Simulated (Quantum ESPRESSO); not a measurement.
## Workfunction calculation of Sn (part 1 of 2)

- system: Sn (slab, 5 atoms in the cell)
- method: Kohn-Sham DFT of a periodic cell, PBE, PseudoDojo 0.4.1 SR PBE standard, no spin polarisation (Quantum ESPRESSO 7.5)

The structure derives from an entry of the Crystallography Open Database.

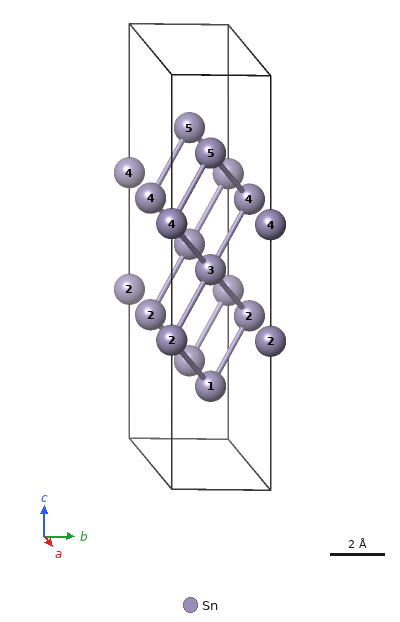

Figure 1. The structure as given in the input (ball-and-stick view of the 2 × 1 repeat of the cell, with the vacuum cut short, seen slightly off an axis; atoms are numbered from 1 in the order of the input). An atom can appear more than once, as a periodic image. Near neighbours in the periodic cell (some may lie outside the picture): Sn has 2 Sn at 3.18 Å; Sn has 4 Sn at 3.18 Å.

### Input
```
&CONTROL
  calculation = 'scf'
  prefix = 'pwscf'
  outdir = './tmp'
  pseudo_dir = './pseudo'
  tprnfor = .true.
  disk_io = 'low'
/
&SYSTEM
  ibrav = 0
  celldm(1) = 8
  nat = 5
  ntyp = 1
  ecutwfc = 72
  nbnd = 46
  occupations = 'smearing'
  smearing = 'mv'
  degauss = 0.01469973
/
&ELECTRONS
  conv_thr = 5d-09
  electron_maxstep = 150
  mixing_beta = 0.3
  mixing_mode = 'local-TF'
/
ATOMIC_SPECIES
Sn   118.7100 Sn.upf
CELL_PARAMETERS alat
  0.8699023952630  -0.0000000000000  -0.0000000000000
  0.2206536954671   0.8414523895985   0.0000000000000
  0.0000000000000   0.0000000000000   5.6688573324114
ATOMIC_POSITIONS crystal
Sn     0.5000000000    0.5000000000    0.3125176977
Sn     0.0000000000    0.0000000000    0.4062588488
Sn     0.5000000000    0.5000000000    0.5000000000
Sn     0.0000000000    0.0000000000    0.5937411512
Sn     0.5000000000    0.5000000000    0.6874823023
K_POINTS automatic
5 5 1 0 0 0
```

### File pp_density.in
```
&INPUTPP
  prefix = 'pwscf'
  outdir = './tmp'
  filplot = 'density.dat'
  plot_num = 0
/
&PLOT
  nfile = 1
  filepp(1) = 'density.dat'
  iflag = 3
  output_format = 6
  fileout = 'density.cube'
/
```

### File pp_potential.in
```
&INPUTPP
  prefix = 'pwscf'
  outdir = './tmp'
  filplot = 'potential.dat'
  plot_num = 11
/
&PLOT
  nfile = 1
  filepp(1) = 'potential.dat'
  iflag = 3
  output_format = 6
  fileout = 'potential.cube'
/
```

### File pp_elf.in
```
&INPUTPP
  prefix = 'pwscf'
  outdir = './tmp'
  filplot = 'elf.dat'
  plot_num = 8
/
&PLOT
  nfile = 1
  filepp(1) = 'elf.dat'
  iflag = 3
  output_format = 6
  fileout = 'elf.cube'
/
```

Launched with:
```bash
OMP_NUM_THREADS=1 mpirun -n 2 pw.x -in pw.in > pw.out
OMP_NUM_THREADS=1 mpirun -n 1 pp.x -in pp_density.in > pp_density.out
OMP_NUM_THREADS=1 mpirun -n 1 pp.x -in pp_potential.in > pp_potential.out
OMP_NUM_THREADS=1 mpirun -n 1 pp.x -in pp_elf.in > pp_elf.out
```

### What the program printed
```
This program is part of the open-source Quantum ESPRESSO suite
     for quantum simulation of materials; please cite
         "P. Giannozzi et al., J. Phys.:Condens. Matter 21 395502 (2009);
         "P. Giannozzi et al., J. Phys.:Condens. Matter 29 465901 (2017);
         "P. Giannozzi et al., J. Chem. Phys. 152 154105 (2020);
          URL
     in publications or presentations arising from this work. More details at

     Message from routine setup:
     using ibrav=0 with symmetry is DISCOURAGED, use correct ibrav instead

     Subspace diagonalization in iterative solution of the eigenvalue problem:
     a serial algorithm will be used

     --------------------
     sticks:   dense  smooth     PW     G-vecs:    dense   smooth      PW
     Min         533     533    153                87645    87645   13359
     Max         534     534    154                87654    87654   13362
     Sum        1067    1067    307               175299   175299   26721

     Using Slab Decomposition

     bravais-lattice index     =            0
     lattice parameter (alat)  =       8.0000  a.u.
     unit-cell volume          =    2124.5432 (a.u.)^3
     number of atoms/cell      =            5
     number of atomic types    =            1
     number of electrons       =        70.00
     number of Kohn-Sham states=           46
     kinetic-energy cutoff     =      72.0000  Ry
     charge density cutoff     =     288.0000  Ry
     scf convergence threshold =      5.0E-09
     mixing beta               =       0.3000
     number of iterations used =            8  local-TF  mixing
     Exchange-correlation= PBE
                           (   1   4   3   4   0   0   0)

     celldm(1)=   8.000000  celldm(2)=   0.000000  celldm(3)=   0.000000
     celldm(4)=   0.000000  celldm(5)=   0.000000  celldm(6)=   0.000000

     crystal axes: (cart. coord. in units of alat)
               a(1) = (   0.869902  -0.000000  -0.000000 )
               a(2) = (   0.220654   0.841452   0.000000 )
               a(3) = (   0.000000   0.000000   5.668857 )

     reciprocal axes: (cart. coord. in units 2 pi/alat)
               b(1) = (  1.149554 -0.301447  0.000000 )
               b(2) = (  0.000000  1.188421 -0.000000 )
               b(3) = (  0.000000 -0.000000  0.176402 )

     PseudoPot. # 1 for Sn read from file:
     Sn.upf
     Pseudo is Norm-conserving + core correction, Zval = 14.0
     Generated using ONCVPSP code by D. R. Hamann
     Using radial grid of 1628 points,  6 beta functions with:
                l(1) =   0
                l(2) =   0
                l(3) =   1
                l(4) =   1
                l(5) =   2
                l(6) =   2

     atomic species   valence    mass     pseudopotential
     Sn               14.00   118.71000     Sn( 1.00)

      4 Sym. Ops., with inversion, found

   Cartesian axes

     site n.     atom                  positions (alat units)
         1        Sn     tau(   1) = (   0.5452780   0.4207262   1.7716182  )
         2        Sn     tau(   2) = (   0.0000000   0.0000000   2.3030235  )
         3        Sn     tau(   3) = (   0.5452780   0.4207262   2.8344287  )
         4        Sn     tau(   4) = (   0.0000000   0.0000000   3.3658339  )
         5        Sn     tau(   5) = (   0.5452780   0.4207262   3.8972391  )

     number of k points=    13  Marzari-Vanderbilt smearing, width (Ry)=  0.0147
                       cart. coord. in units 2pi/alat
        k(    1) = (   0.0000000   0.0000000   0.0000000), wk =   0.0800000
        k(    2) = (   0.0000000   0.2376843   0.0000000), wk =   0.1600000
        k(    3) = (   0.0000000   0.4753685   0.0000000), wk =   0.1600000
        k(    4) = (   0.2299109  -0.0602894   0.0000000), wk =   0.1600000
        k(    5) = (   0.2299109   0.1773949   0.0000000), wk =   0.1600000
        k(    6) = (   0.2299109   0.4150791   0.0000000), wk =   0.1600000
        k(    7) = (   0.2299109  -0.5356580   0.0000000), wk =   0.1600000
        k(    8) = (   0.2299109  -0.2979737   0.0000000), wk =   0.1600000
        k(    9) = (   0.4598217  -0.1205788   0.0000000), wk =   0.1600000
        k(   10) = (   0.4598217   0.1171054   0.0000000), wk =   0.1600000
        k(   11) = (   0.4598217   0.3547897   0.0000000), wk =   0.1600000
        k(   12) = (   0.4598217  -0.5959474   0.0000000), wk =   0.1600000
        k(   13) = (   0.4598217  -0.3582631   0.0000000), wk =   0.1600000

     Dense  grid:   175299 G-vectors     FFT dimensions: (  40,  40, 250)

     Initial potential from superposition of free atoms

     starting charge      69.9923, renormalised to      70.0000

     negative rho (up, down):  2.815E-05 0.000E+00
     Starting wfcs are   45 randomized atomic wfcs +    1 random wfcs

     Self-consistent Calculation

     iteration #  1     ecut=    72.00 Ry     beta= 0.30
     Davidson diagonalization with overlap
     ethr =  1.00E-02,  avg # of iterations =  4.8

     Threshold (ethr) on eigenvalues was too large:
     Diagonalizing with lowered threshold

     Davidson diagonalization with overlap
     ethr =  1.52E-04,  avg # of iterations =  7.2

     total energy              =    -787.99808112 Ry
     estimated scf accuracy    <       0.10933490 Ry

     iteration #  2     ecut=    72.00 Ry     beta= 0.30
     Davidson diagonalization with overlap
     ethr =  1.56E-04,  avg # of iterations =  1.6

     total energy              =    -787.98415982 Ry
     estimated scf accuracy    <       0.07105128 Ry

     iteration #  3     ecut=    72.00 Ry     beta= 0.30
     Davidson diagonalization with overlap
     ethr =  1.02E-04,  avg # of iterations =  5.2

     total energy              =    -787.98966192 Ry
     estimated scf accuracy    <       0.00230999 Ry

     iteration #  4     ecut=    72.00 Ry     beta= 0.30
     Davidson diagonalization with overlap
     ethr =  3.30E-06,  avg # of iterations =  6.5

     total energy              =    -787.98966568 Ry
     estimated scf accuracy    <       0.00161600 Ry

     iteration #  5     ecut=    72.00 Ry     beta= 0.30
     Davidson diagonalization with overlap
     ethr =  2.31E-06,  avg # of iterations =  3.2

     total energy              =    -787.98943722 Ry
     estimated scf accuracy    <       0.00097937 Ry

     iteration #  6     ecut=    72.00 Ry     beta= 0.30
     Davidson diagonalization with overlap
     ethr =  1.40E-06,  avg # of iterations =  6.3

     total energy              =    -787.98929539 Ry
     estimated scf accuracy    <       0.00041964 Ry

     iteration #  7     ecut=    72.00 Ry     beta= 0.30
     Davidson diagonalization with overlap
     ethr =  5.99E-07,  avg # of iterations =  4.6

     total energy              =    -787.98939874 Ry
     estimated scf accuracy    <       0.00013716 Ry

     iteration #  8     ecut=    72.00 Ry     beta= 0.30
     Davidson diagonalization with overlap
     ethr =  1.96E-07,  avg # of iterations =  4.6

     negative rho (up, down):  1.029E-04 0.000E+00

     total energy              =    -787.98943190 Ry
     estimated scf accuracy    <       0.00003188 Ry

     iteration #  9     ecut=    72.00 Ry     beta= 0.30
     Davidson diagonalization with overlap
     ethr =  4.55E-08,  avg # of iterations =  4.3

     negative rho (up, down):  2.824E-05 0.000E+00

     total energy              =    -787.98947043 Ry
     estimated scf accuracy    <       0.00001257 Ry

     iteration # 10     ecut=    72.00 Ry     beta= 0.30
     Davidson diagonalization with overlap
     ethr =  1.80E-08,  avg # of iterations =  5.8

     negative rho (up, down):  2.296E-05 0.000E+00

     total energy              =    -787.98947203 Ry
     estimated scf accuracy    <       0.00000102 Ry

     iteration # 11     ecut=    72.00 Ry     beta= 0.30
     Davidson diagonalization with overlap
     ethr =  1.46E-09,  avg # of iterations =  2.0

     negative rho (up, down):  6.061E-06 0.000E+00

     total energy              =    -787.98947290 Ry
     estimated scf accuracy    <       0.00000033 Ry

     iteration # 12     ecut=    72.00 Ry     beta= 0.30
     Davidson diagonalization with overlap
     ethr =  4.65E-10,  avg # of iterations =  4.1

     negative rho (up, down):  1.935E-05 0.000E+00

     total energy              =    -787.98947289 Ry
     estimated scf accuracy    <       0.00000003 Ry

     iteration # 13     ecut=    72.00 Ry     beta= 0.30
     Davidson diagonalization with overlap
     ethr =  4.71E-11,  avg # of iterations =  2.1

     total energy              =    -787.98947264 Ry
     estimated scf accuracy    <          8.8E-09 Ry

     iteration # 14     ecut=    72.00 Ry     beta= 0.30
     Davidson diagonalization with overlap
     ethr =  1.26E-11,  avg # of iterations =  3.1

     End of self-consistent calculation

          k = 0.0000 0.0000 0.0000 ( 21975 PWs)   bands (ev):

   -19.1317 -19.1172 -19.0993 -19.0731 -19.0553 -19.0297 -19.0295 -19.0218
   -19.0074 -19.0059 -19.0058 -18.9838 -18.9827 -18.9708 -18.9708 -18.8337
   -18.8297 -18.8129 -18.8063 -18.7911 -18.7902 -18.7755 -18.7677 -18.7676
   -18.7261  -7.7436  -6.9743  -5.8460  -4.1894  -2.3403   0.6282   2.5187
     3.2706   4.1737   4.4687   5.1389   5.4581   5.7998   5.8669   6.5162
     6.6258   6.7271   7.2248   7.3307   7.6326   7.9880

          k = 0.0000 0.2377 0.0000 ( 21975 PWs)   bands (ev):

   -19.1222 -19.1093 -19.0886 -19.0762 -19.0614 -19.0207 -19.0206 -19.0151
   -19.0130 -18.9952 -18.9946 -18.9858 -18.9847 -18.9758 -18.9757 -18.8231
   -18.8226 -18.8020 -18.7989 -18.7939 -18.7933 -18.7771 -18.7765 -18.7657
   -18.7476  -7.2645  -6.5020  -5.4007  -3.8271  -2.2951   0.8711   0.8801
     1.6610   2.5764   3.6758   4.2436   4.5291   5.1141   5.7797   5.8846
     6.0920   6.6454   6.9154   7.3646   7.5332   7.7592

          k = 0.0000 0.4754 0.0000 ( 21899 PWs)   bands (ev):

   -19.1122 -19.1096 -19.0752 -19.0705 -19.0586 -19.0205 -19.0193 -19.0097
   -19.0094 -18.9865 -18.9864 -18.9832 -18.9824 -18.9688 -18.9688 -18.8246
   -18.8166 -18.8061 -18.8040 -18.7831 -18.7829 -18.7776 -18.7763 -18.7687
   -18.7628  -5.8501  -5.1407  -4.2614  -3.6900  -3.5359  -0.7789  -0.6197
     0.7296   0.9625   2.7814   2.8306   4.4368   4.9580   5.3733   5.4313
     5.6152   6.3331   6.3501   7.4833   8.0032   8.1955

          k = 0.2299-0.0603 0.0000 ( 21975 PWs)   bands (ev):

   -19.1222 -19.1093 -19.0886 -19.0762 -19.0614 -19.0207 -19.0206 -19.0151
   -19.0130 -18.9952 -18.9946 -18.9858 -18.9847 -18.9758 -18.9757 -18.8231
   -18.8226 -18.8020 -18.7989 -18.7939 -18.7933 -18.7771 -18.7765 -18.7657
   -18.7476  -7.2645  -6.5020  -5.4007  -3.8271  -2.2951   0.8711   0.8801
     1.6610   2.5764   3.6758   4.2436   4.5291   5.1141   5.7797   5.8846
     6.0920   6.6454   6.9154   7.3646   7.5332   7.7592
```

Run time: the Quantum ESPRESSO run behind this took 3.2 min on 2 MPI ranks of Arm Neoverse V1. The host was shared with other jobs.
